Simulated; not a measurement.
**C₂H₆NPS: one molecule under many settings**

Aim: run C₂H₆NPS under a spread of inputs, and see what each costs and gives.

The runs use an electronic-structure code, Gaussian basis; the settings change from run to run.

### Step 1. The relaxed structure

An earlier PBE0-D4 in a triple-zeta def2 set relaxation fixed the geometry.

SMILES `CN(P)C=S`, 11 atoms, charge 0, spin multiplicity 1.

Atoms are counted from 1 here; the program's logs count them from 0.

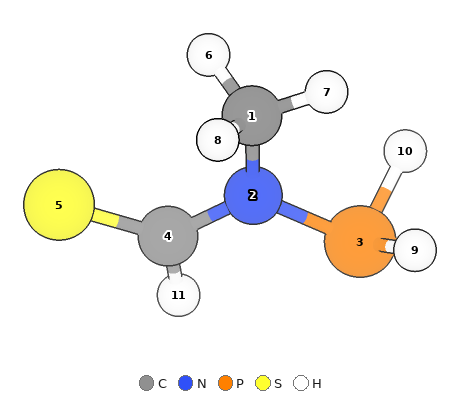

The geometry (carbon grey, nitrogen blue, phosphorus orange, sulfur yellow, hydrogen white); atoms are numbered from 1 in the order of the file.

### Step 2. SVWN5/def2-mTZVP

Options: a point charge of -1.00 e beside it.

File in.yaml:

```yaml
crystal:
  periodic: [false, false, false]
  atoms:
    - {symbol: C, position_ang: [-0.335332, 0.900169, 0.664883]}
    - {symbol: N, position_ang: [0.014579, -0.202583, -0.212866]}
    - {symbol: P, position_ang: [1.378203, -1.230376, 0.065020]}
    - {symbol: C, position_ang: [-0.749177, -0.449588, -1.296815]}
    - {symbol: S, position_ang: [-2.074810, 0.382330, -1.752323]}
    - {symbol: H, position_ang: [-0.340489, 1.838355, 0.105263]}
    - {symbol: H, position_ang: [0.388025, 0.954076, 1.475725]}
    - {symbol: H, position_ang: [-1.339759, 0.753776, 1.069132]}
    - {symbol: H, position_ang: [1.164858, -1.482012, 1.448627]}
    - {symbol: H, position_ang: [2.344134, -0.220508, 0.329984]}
    - {symbol: H, position_ang: [-0.384930, -1.300841, -1.876029]}
basis:
  gaussian: {orbitals: def2-mTZVP, point_charges: [{charge: -1.00, position_ang: [4.923, -0.749, -0.166]}]}
hamiltonian: {xc: {name: SVWN5}}
output: {forces: true}
```

On the command line:

```console
$ dft run in.yaml --threads 4 --pin off --events-out ev --progress --plain --max-ram 10444MiB
```

Output, cut to the lines that bear on the results:

```text
Functional definition: SVWN5
  name "SVWN5"
  cite "Dirac, Proc. Camb. Phil. Soc. 26, 376 (1930) doi:10.1017/S0305004100016108"
  cite "Slater, Phys. Rev. 81, 385 (1951) doi:10.1103/PhysRev.81.385"
  cite "Vosko, Wilk & Nusair, Can. J. Phys. 58, 1200 (1980) doi:10.1139/p80-159"
[...]
1217 factors; their error is unknown
[...]
mean field -23683.91174183 eV, -870.3677029803 hartree, gradient 3.1e-5 eV, S^2 0.000000; 0 other end points of the search recorded, 0 dependent functions left out
[...]
reference -23683.91178094 eV, -870.3677044175 hartree; 28, 28 occupied and 91, 91 virtual orbitals, 1217 factors
Total energy: -23683.91178094 eV, -870.3677044175 hartree
Atom 0 at    -0.335332     0.900169     0.664883 Å, force     0.152265    -0.480720    -0.423115 eV/Å
Atom 1 at     0.014579    -0.202583    -0.212866 Å, force    -0.880914     0.504693    -0.057537 eV/Å
Atom 2 at     1.378203    -1.230376     0.065020 Å, force     1.055029    -0.552450    -0.420501 eV/Å
Atom 3 at    -0.749177    -0.449588    -1.296815 Å, force     0.679153    -0.005297     0.769111 eV/Å
Atom 4 at    -2.074810     0.382330    -1.752323 Å, force    -0.695527     0.468312    -0.196135 eV/Å
Atom 5 at    -0.340489     1.838355     0.105263 Å, force    -0.032485     0.309433    -0.186739 eV/Å
Atom 6 at     0.388025     0.954076     1.475725 Å, force     0.249212     0.000519     0.209734 eV/Å
Atom 7 at    -1.339759     0.753776     1.069132 Å, force    -0.366042    -0.025934     0.100356 eV/Å
Atom 8 at     1.164858    -1.482012     1.448627 Å, force    -0.261193    -0.023550     0.391800 eV/Å
Atom 9 at     2.344134    -0.220508     0.329984 Å, force     0.322415     0.039398    -0.161216 eV/Å
Atom 10 at    -0.384930    -1.300841    -1.876029 Å, force     0.170441    -0.274391    -0.148337 eV/Å
Dipole moment:     1.186512    -0.105562     0.718428 e Å
```

Run time: 0.35 s. Hardware: 4 threads of AMD EPYC 9R45, shared host.

Largest force 1.263 eV/Å, dipole 6.68 D.

### Step 3. B97M-V/def2-SVPD

This run has a grid of angular degree 23, high accuracy.

in.yaml: that of step 2 with these lines changed.

```diff
@@ -15,4 +15,4 @@
 basis:
-  gaussian: {orbitals: def2-mTZVP, point_charges: [{charge: -1.00, position_ang: [4.923, -0.749, -0.166]}]}
-hamiltonian: {xc: {name: SVWN5}}
-output: {forces: true}
+  gaussian: {orbitals: def2-SVPD, final_grid: {core_spheres: 8, valence_spheres: 7, degree: 23}}
+hamiltonian: {xc: {name: B97M-V}}
+accuracy: high
```

Same command.

Output, cut to the lines that bear on the results:

```text
Functional definition: B97M-V
  name "B97M-V"
  cite "Mardirossian & Head-Gordon, J. Chem. Phys. 142, 074111 (2015) doi:10.1063/1.4907719"
  cite "Becke, J. Chem. Phys. 107, 8554 (1997) doi:10.1063/1.475007"
  cite "Vydrov & Van Voorhis, J. Chem. Phys. 133, 244103 (2010) doi:10.1063/1.3521275"
  # Of w^i u^j: cxij and so on, Table III.
[...]
  gx(w, u) = cx00 + cx01*u + cx02*u^2 + (cx10 + cx11*u)*w
  gss(w, u) = css00 + css02*u^2 + css10*w + (css32*w^3 + css42*w^4)*u^2
  gos(w, u) = cos00 + cos01*u + cos03*u^3 + cos10*w + cos32*w^3*u^2
[...]
      + integral(e_c_pw_mod_opposite_spin*gos(b97_w_opposite, b97_u_opposite)) + vv10(b, c)
3220 factors; integrals over basis functions are off by at most 3.6e-9 eV
[...]
mean field -23771.54459581 eV, -873.5881509643 hartree, gradient 2.9e-8 eV, S^2 0.000000; 0 other end points of the search recorded, 0 dependent functions left out
reference -23771.54460448 eV, -873.5881512832 hartree; 28, 28 occupied and 131, 131 virtual orbitals, 3220 factors
Total energy: -23771.54460448 eV, -873.5881512832 hartree
```

It took 6 s on 4 threads of AMD EPYC 9R45, shared host; peak memory 0.68 GiB.

### Step 4. PBE-QIDH/aug-cc-pVTZ

Set apart from the defaults: multiplicity 3, high accuracy.

in.yaml: that of step 3 with these lines changed.

```diff
@@ -15,4 +15,6 @@
 basis:
-  gaussian: {orbitals: def2-SVPD, final_grid: {core_spheres: 8, valence_spheres: 7, degree: 23}}
-hamiltonian: {xc: {name: B97M-V}}
+  gaussian: {orbitals: aug-cc-pVTZ}
+magnetization: {spin_polarized: true, initial_magnetization: 2}
+hamiltonian: {xc: {name: PBE-QIDH}}
 accuracy: high
+output: {forces: true}
```

Same command.

Output, cut to the lines that bear on the results:

```text
Functional definition: PBE-QIDH
  name "PBE-QIDH"
  cite "Brémond, Sancho-García, Pérez-Jiménez & Adamo, J. Chem. Phys. 141, 031101 (2014) doi:10.1063/1.4890314"
  cite "Perdew, Burke & Ernzerhof, Phys. Rev. Lett. 77, 3865 (1996) doi:10.1103/PhysRevLett.77.3865"
[...]
5704 factors; integrals over basis functions are off by at most 3.8e-9 eV
[...]
mean field -23759.28452346 eV, -873.1376016157 hartree, gradient 6.7e-8 eV, S^2 2.019042; 2 other end points of the search recorded, 0 dependent functions left out
13 core orbitals not correlated: weight in the atoms' cores, before any rotation towards them, 1.000 or more for the frozen orbitals, at most 0.000 for the correlated occupied ones
reference -23759.28452578 eV, -873.1376017009 hartree; 16, 14 occupied and 347, 349 virtual orbitals, 5704 factors
second order -26.14795803 eV of doubles, -0.00000000 eV of singles
[...]
Atom 1 at     0.014579    -0.202583    -0.212866 Å, force     1.501170     0.429012     2.053089 eV/Å
Atom 2 at     1.378203    -1.230376     0.065020 Å, force    -0.566623     0.667877     0.160931 eV/Å
Atom 3 at    -0.749177    -0.449588    -1.296815 Å, force     1.742225    -2.499327    -0.988717 eV/Å
Atom 4 at    -2.074810     0.382330    -1.752323 Å, force    -2.254779     1.397745    -0.794397 eV/Å
Atom 5 at    -0.340489     1.838355     0.105263 Å, force     0.117914     0.025036     0.103530 eV/Å
Atom 6 at     0.388025     0.954076     1.475725 Å, force    -0.189872     0.088637    -0.099321 eV/Å
Atom 7 at    -1.339759     0.753776     1.069132 Å, force     0.091225    -0.001827     0.131676 eV/Å
Atom 8 at     1.164858    -1.482012     1.448627 Å, force     0.084914    -0.067488    -0.084884 eV/Å
Atom 9 at     2.344134    -0.220508     0.329984 Å, force     0.022769    -0.130766    -0.026108 eV/Å
Atom 10 at    -0.384930    -1.300841    -1.876029 Å, force    -0.574722     0.397050    -0.155971 eV/Å
Dipole moment:     0.199892     0.105762     0.329600 e Å
```

Wall time 1.8 min (4 threads of AMD EPYC 9R45, shared host); peak memory 5.7 GiB.

Largest force 3.203 eV/Å, dipole 1.92 D, ⟨S²⟩ 2.019.

### Step 5. PBE/6-31G*

Set apart from the defaults: unrestricted orbitals, coordinates scaled by 1.05.

File in.yaml:

```yaml
crystal:
  periodic: [false, false, false]
  atoms:
    - {symbol: C, position_ang: [-0.352099, 0.945178, 0.698127]}
    - {symbol: N, position_ang: [0.015308, -0.212712, -0.223509]}
    - {symbol: P, position_ang: [1.447113, -1.291895, 0.068271]}
    - {symbol: C, position_ang: [-0.786635, -0.472068, -1.361656]}
    - {symbol: S, position_ang: [-2.178550, 0.401447, -1.839939]}
    - {symbol: H, position_ang: [-0.357514, 1.930273, 0.110526]}
    - {symbol: H, position_ang: [0.407427, 1.001780, 1.549511]}
    - {symbol: H, position_ang: [-1.406747, 0.791465, 1.122589]}
    - {symbol: H, position_ang: [1.223101, -1.556112, 1.521058]}
    - {symbol: H, position_ang: [2.461340, -0.231533, 0.346483]}
    - {symbol: H, position_ang: [-0.404177, -1.365883, -1.969831]}
basis:
  gaussian: {orbitals: "6-31G*"}
magnetization: {spin_polarized: true, initial_magnetization: 0}
hamiltonian: {xc: {name: PBE}}
output: {forces: true}
```

Launched as before.

Output, cut to the lines that bear on the results:

```text
Functional definition: PBE
  name "PBE"
  cite "Perdew, Burke & Ernzerhof, Phys. Rev. Lett. 77, 3865 (1996) doi:10.1103/PhysRevLett.77.3865"
  parent pbe
[...]
1198 factors; their error is unknown
[...]
mean field -23770.51121706 eV, -873.5501749958 hartree, gradient 1.5e-5 eV, S^2 0.000000; 0 other end points of the search recorded, 0 dependent functions left out
[...]
reference -23770.51125023 eV, -873.5501762148 hartree; 28, 28 occupied and 67, 67 virtual orbitals, 1198 factors
Total energy: -23770.51125023 eV, -873.5501762148 hartree
Atom 0 at    -0.352099     0.945178     0.698127 Å, force    -0.089333     0.006408    -0.077039 eV/Å
Atom 1 at     0.015308    -0.212712    -0.223509 Å, force    -0.831468     0.288932    -0.554389 eV/Å
Atom 2 at     1.447113    -1.291895     0.068271 Å, force    -0.244494     0.878741     0.735329 eV/Å
Atom 3 at    -0.786635    -0.472068    -1.361656 Å, force     0.114206     0.310387     0.471819 eV/Å
Atom 4 at    -2.178550     0.401447    -1.839939 Å, force     1.594234    -0.923984     0.633964 eV/Å
Atom 5 at    -0.357514     1.930273     0.110526 Å, force     0.039306    -1.165245     0.582841 eV/Å
Atom 6 at     0.407427     1.001780     1.549511 Å, force    -0.813720    -0.146380    -1.008494 eV/Å
Atom 7 at    -1.406747     0.791465     1.122589 Å, force     1.191375     0.086162    -0.525493 eV/Å
Atom 8 at     1.223101    -1.556112     1.521058 Å, force     0.109441     0.257173    -0.887276 eV/Å
Atom 9 at     2.461340    -0.231533     0.346483 Å, force    -0.695960    -0.603358    -0.122485 eV/Å
Atom 10 at    -0.404177    -1.365883    -1.969831 Å, force    -0.373587     1.011164     0.751223 eV/Å
Dipole moment:     0.671203    -0.060380     0.638772 e Å
```

It took 0.6 s on 4 threads of AMD EPYC 9R45, shared host.

Largest force 1.949 eV/Å, dipole 4.46 D, ⟨S²⟩ 0.000.

### Step 6. PBE-QIDH/def2-SVPD

Options: charge +1, multiplicity 2.

File in.yaml:

```yaml
crystal:
  periodic: [false, false, false]
  atoms:
    - {symbol: C, position_ang: [-0.335332, 0.900169, 0.664883]}
    - {symbol: N, position_ang: [0.014579, -0.202583, -0.212866]}
    - {symbol: P, position_ang: [1.378203, -1.230376, 0.065020]}
    - {symbol: C, position_ang: [-0.749177, -0.449588, -1.296815]}
    - {symbol: S, position_ang: [-2.074810, 0.382330, -1.752323]}
    - {symbol: H, position_ang: [-0.340489, 1.838355, 0.105263]}
    - {symbol: H, position_ang: [0.388025, 0.954076, 1.475725]}
    - {symbol: H, position_ang: [-1.339759, 0.753776, 1.069132]}
    - {symbol: H, position_ang: [1.164858, -1.482012, 1.448627]}
    - {symbol: H, position_ang: [2.344134, -0.220508, 0.329984]}
    - {symbol: H, position_ang: [-0.384930, -1.300841, -1.876029]}
basis:
  gaussian: {orbitals: def2-SVPD}
total_charge: 1
magnetization: {spin_polarized: true, initial_magnetization: 1}
hamiltonian: {xc: {name: PBE-QIDH}}
```

Launched as before.

Output, cut to the lines that bear on the results:

```text
Functional definition: PBE-QIDH
  name "PBE-QIDH"
  cite "Brémond, Sancho-García, Pérez-Jiménez & Adamo, J. Chem. Phys. 141, 031101 (2014) doi:10.1063/1.4890314"
  cite "Perdew, Burke & Ernzerhof, Phys. Rev. Lett. 77, 3865 (1996) doi:10.1103/PhysRevLett.77.3865"
[...]
1536 factors; integrals over basis functions are off by at most 9.2e-4 eV
[...]
mean field -23743.14626207 eV, -872.5445314485 hartree, gradient 5.3e-6 eV, S^2 0.761151; 4 other end points of the search recorded, 0 dependent functions left out
13 core orbitals not correlated: weight in the atoms' cores, before any rotation towards them, 1.000 or more for the frozen orbitals, at most 0.000 for the correlated occupied ones
reference -23743.14628369 eV, -872.5445322430 hartree; 15, 14 occupied and 131, 132 virtual orbitals, 1536 factors
second order -21.68548752 eV of doubles, -0.00000000 eV of singles
Total energy: -23750.37477953 eV, -872.8101745655 hartree
```

It took 4.1 s on 4 threads of AMD EPYC 9R45, shared host; peak memory 0.64 GiB.

⟨S²⟩ 0.761.

### Step 7. HSE06/STO-3G

Set apart from the defaults: D3(BJ) with three-body dispersion, the search for lower states set to off.

in.yaml: that of step 6 with these lines changed.

```diff
@@ -15,5 +15,4 @@
 basis:
-  gaussian: {orbitals: def2-SVPD}
-total_charge: 1
-magnetization: {spin_polarized: true, initial_magnetization: 1}
-hamiltonian: {xc: {name: PBE-QIDH}}
+  gaussian: {orbitals: STO-3G}
+hamiltonian: {xc: {name: HSE06}, dispersion: d3bjatm}
+scf: {lower_state_search: off}
```

Launched as before.

Output, cut to the lines that bear on the results:

```text
Functional definition: HSE06
  name "HSE06"
  cite "Heyd, Scuseria & Ernzerhof, J. Chem. Phys. 118, 8207 (2003) doi:10.1063/1.1564060"
  cite "Krukau, Vydrov, Izmaylov & Scuseria, J. Chem. Phys. 125, 224106 (2006) doi:10.1063/1.2404663"
  cite "Heyd & Scuseria, J. Chem. Phys. 120, 7274 (2004) doi:10.1063/1.1668634"
  cite "Ernzerhof & Perdew, J. Chem. Phys. 109, 3313 (1998) doi:10.1063/1.476928"
  cite "Perdew, Burke & Ernzerhof, Phys. Rev. Lett. 77, 3865 (1996) doi:10.1103/PhysRevLett.77.3865"
  parent pbe
[...]
  # The whole range is PBE's own exchange, as in plane waves. The composition of these papers is wPBEh.
[...]
490 factors; integrals over basis functions are off by at most 3.8e-5 eV
79 factors; integrals over basis functions are off by at most 1.9e-7 eV
[...]
mean field -23503.22194587 eV, -863.7274754547 hartree, gradient 6.5e-6 eV, S^2 0.000000; 0 other end points of the search recorded, 0 dependent functions left out
reference -23503.22196761 eV, -863.7274762535 hartree; 28, 28 occupied and 11, 11 virtual orbitals, 490 factors
Total energy: -23503.42771860 eV, -863.7350374630 hartree
Checks for a lower state left out: stability, starts, cluster_reference, orbital_swaps, neighbouring_geometries, increment
```

Run time: 0.2 s. Hardware: 4 threads of AMD EPYC 9R45, shared host.

### Step 8. wB97X/def2-TZVP

in.yaml: that of step 7 with these lines changed.

```diff
@@ -15,4 +15,4 @@
 basis:
-  gaussian: {orbitals: STO-3G}
-hamiltonian: {xc: {name: HSE06}, dispersion: d3bjatm}
-scf: {lower_state_search: off}
+  gaussian: {orbitals: def2-TZVP}
+hamiltonian: {xc: {name: wB97X}}
+output: {forces: true}
```

Launched as before.

Output, cut to the lines that bear on the results:

```text
Functional definition: wB97X
  name "wB97X"
  cite "Chai & Head-Gordon, J. Chem. Phys. 128, 084106 (2008) doi:10.1063/1.2834918"
  cite "Becke, J. Chem. Phys. 107, 8554 (1997) doi:10.1063/1.475007"
[...]
  # The coefficients of nought are those of the uniform gas.
[...]
      + exact_x_lr(omega)
[...]
      + integral(e_c_pw_opposite_spin*poly(b97_u_opposite, 1, cos1, cos2, cos3, cos4))
1320 factors; their error is unknown
324 factors; integrals over basis functions are off by at most 1.2e-5 eV
[...]
mean field -23786.38448225 eV, -874.1335067321 hartree, gradient 3.7e-5 eV, S^2 0.000000; 0 other end points of the search recorded, 0 dependent functions left out
[...]
reference -23786.38444885 eV, -874.1335055049 hartree; 28, 28 occupied and 175, 175 virtual orbitals, 1320 factors
Total energy: -23786.38444885 eV, -874.1335055049 hartree
[...]
Atom 1 at     0.014579    -0.202583    -0.212866 Å, force     0.100176    -0.140228    -0.060007 eV/Å
Atom 2 at     1.378203    -1.230376     0.065020 Å, force     0.060753     0.132381     0.215377 eV/Å
Atom 3 at    -0.749177    -0.449588    -1.296815 Å, force    -0.106748     0.037565    -0.069681 eV/Å
Atom 4 at    -2.074810     0.382330    -1.752323 Å, force     0.064769    -0.072867    -0.013907 eV/Å
Atom 5 at    -0.340489     1.838355     0.105263 Å, force     0.009871    -0.021082     0.021587 eV/Å
Atom 6 at     0.388025     0.954076     1.475725 Å, force    -0.017579     0.016042    -0.000050 eV/Å
Atom 7 at    -1.339759     0.753776     1.069132 Å, force     0.033573     0.005967     0.000847 eV/Å
Atom 8 at     1.164858    -1.482012     1.448627 Å, force     0.012638    -0.007743    -0.121575 eV/Å
Atom 9 at     2.344134    -0.220508     0.329984 Å, force    -0.065893    -0.090368    -0.046333 eV/Å
Atom 10 at    -0.384930    -1.300841    -1.876029 Å, force    -0.054876     0.048017    -0.002410 eV/Å
Dipole moment:     0.640236    -0.074323     0.590205 e Å
```

Wall time 2.6 s (4 threads of AMD EPYC 9R45, shared host); peak memory 0.7 GiB.

Largest force 0.260 eV/Å, dipole 4.20 D.

### Step 9. B97/def2-mTZVPP

in.yaml: that of step 8 with these lines changed.

```diff
@@ -15,4 +15,4 @@
 basis:
-  gaussian: {orbitals: def2-TZVP}
-hamiltonian: {xc: {name: wB97X}}
+  gaussian: {orbitals: def2-mTZVPP}
+hamiltonian: {xc: {name: B97}}
 output: {forces: true}
```

The command is unchanged.

Output, cut to the lines that bear on the results:

```text
Functional definition: B97
  name "B97"
  cite "Becke, J. Chem. Phys. 107, 8554 (1997) doi:10.1063/1.475007"
[...]
      + integral(e_c_pw_opposite_spin*poly(b97_u_opposite, cos0, cos1, cos2))
1351 factors; integrals over basis functions are off by at most 1.5e-3 eV
[...]
mean field -23783.17303949 eV, -874.0154883875 hartree, gradient 2.8e-5 eV, S^2 0.000000; 0 other end points of the search recorded, 0 dependent functions left out
[...]
reference -23783.17306234 eV, -874.0154892274 hartree; 28, 28 occupied and 118, 118 virtual orbitals, 1351 factors
Total energy: -23783.17306234 eV, -874.0154892274 hartree
Atom 0 at    -0.335332     0.900169     0.664883 Å, force    -0.065138     0.269502     0.245463 eV/Å
Atom 1 at     0.014579    -0.202583    -0.212866 Å, force    -0.056616     0.054560    -0.005899 eV/Å
Atom 2 at     1.378203    -1.230376     0.065020 Å, force     0.446478    -0.324295     0.106812 eV/Å
Atom 3 at    -0.749177    -0.449588    -1.296815 Å, force     0.331356    -0.433583    -0.140914 eV/Å
Atom 4 at    -2.074810     0.382330    -1.752323 Å, force    -0.692987     0.389748    -0.288998 eV/Å
Atom 5 at    -0.340489     1.838355     0.105263 Å, force     0.009846     0.073690    -0.023333 eV/Å
Atom 6 at     0.388025     0.954076     1.475725 Å, force     0.039097     0.019036     0.062497 eV/Å
Atom 7 at    -1.339759     0.753776     1.069132 Å, force    -0.060363    -0.001514     0.046843 eV/Å
Atom 8 at     1.164858    -1.482012     1.448627 Å, force     0.000006    -0.029579     0.033863 eV/Å
Atom 9 at     2.344134    -0.220508     0.329984 Å, force     0.041983     0.016737    -0.005238 eV/Å
Atom 10 at    -0.384930    -1.300841    -1.876029 Å, force     0.006338    -0.034303    -0.031097 eV/Å
Dipole moment:     0.627431    -0.051335     0.602659 e Å
```

Wall time 1.6 s (4 threads of AMD EPYC 9R45, shared host).

Largest force 0.846 eV/Å, dipole 4.19 D.

### Step 10. RPA/cc-pVTZ-DK

This run has finite nuclei.

in.yaml: that of step 9 with these lines changed.

```diff
@@ -15,4 +15,4 @@
 basis:
-  gaussian: {orbitals: def2-mTZVPP}
-hamiltonian: {xc: {name: B97}}
-output: {forces: true}
+  gaussian: {orbitals: cc-pVTZ-DK, nuclear_model: gaussian}
+hamiltonian: {xc: {name: HF}}
+correlation: {method: rpa}
```

Same command.

Output:

```text
Functional definition: HF
  name "HF"
  cite "Fock, Z. Phys. 61, 126 (1930) doi:10.1007/BF01340294"
  parent pbe
  exchange = exact_x
  correlation = 0
1381 factors; integrals over basis functions are off by at most 9.0e-4 eV
mean field evaluation 1: about -23778.7516 eV, gradient 2.7e1 eV
mean field evaluation 2: about -23779.1037 eV, gradient 2.7e1 eV
mean field evaluation 4: about -23781.6554 eV, gradient 4.3e0 eV
mean field evaluation 8: about -23781.7181 eV, gradient 4.0e-1 eV
mean field evaluation 16: about -23781.7191 eV, gradient 1.9e-6 eV
mean field -23781.71907536 eV, -873.9620561915 hartree, gradient 1.9e-6 eV, S^2 0.000000; 0 other end points of the search recorded, 0 dependent functions left out
13 core orbitals not correlated: weight in the atoms' cores, before any rotation towards them, 1.000 or more for the frozen orbitals, at most 0.000 for the correlated occupied ones
reference -23781.71907536 eV, -873.9620561915 hartree; 15, 15 occupied and 214, 214 virtual orbitals, 1381 factors
Total energy: -23809.94631655 eV, -874.9993881719 hartree
Relativity: scalar
```

Wall time 1.6 s (4 threads of AMD EPYC 9R45, shared host); peak memory 0.61 GiB.

### Step 11. All runs side by side

```tsv
level	charge	multiplicity	geometry	functions	energy (eV)	time
SVWN5/def2-mTZVP	0	1	relaxed, point charge	119	-23683.912	0.35 s
B97M-V/def2-SVPD	0	1	relaxed	159	-23771.545	6 s
PBE-QIDH/aug-cc-pVTZ	0	3	relaxed	376	-23768.001	1.8 min
PBE/6-31G*	0	1	scaled	95	-23770.511	0.6 s
PBE-QIDH/def2-SVPD	1	2	relaxed	159	-23750.375	4.1 s
HSE06/STO-3G	0	1	relaxed	39	-23503.428	0.2 s
wB97X/def2-TZVP	0	1	relaxed	203	-23786.384	2.6 s
B97/def2-mTZVPP	0	1	relaxed	146	-23783.173	1.6 s
RPA/cc-pVTZ-DK	0	1	relaxed	242	-23809.946	1.6 s
```

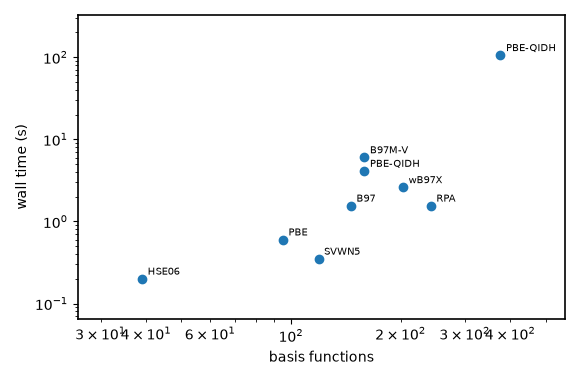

Wall time against the number of basis functions (shared host).

### Step 12. Summary of results

| quantity | value |
| --- | --- |
| runs | 9 |
| quickest | HSE06/STO-3G, 0.2 s |
| slowest | PBE-QIDH/aug-cc-pVTZ, 1.8 min |
| spread of total energies, same state and geometry | 306.5 eV |
| dipole, same state and geometry | 4.19 to 4.20 D |

Run time spans a factor of 528, from HSE06/STO-3G to PBE-QIDH/aug-cc-pVTZ. The jobs differ in tasks and options as well as level. Total energies at one charge and spin differ by 307 eV between levels, so only differences within one level mean anything. Some of these runs are scalar-relativistic and others not, which shifts the totals of all-electron atoms past neon by several eV an atom and more; core potentials, where a basis has them, take the core out of the total altogether. At the PBE0-D4/def2-TZVP geometry and in the same state, the sound runs without point charges leave forces up to 0.85 eV/Å (B97/def2-mTZVPP), against 1.9 eV/Å where the atoms were moved.
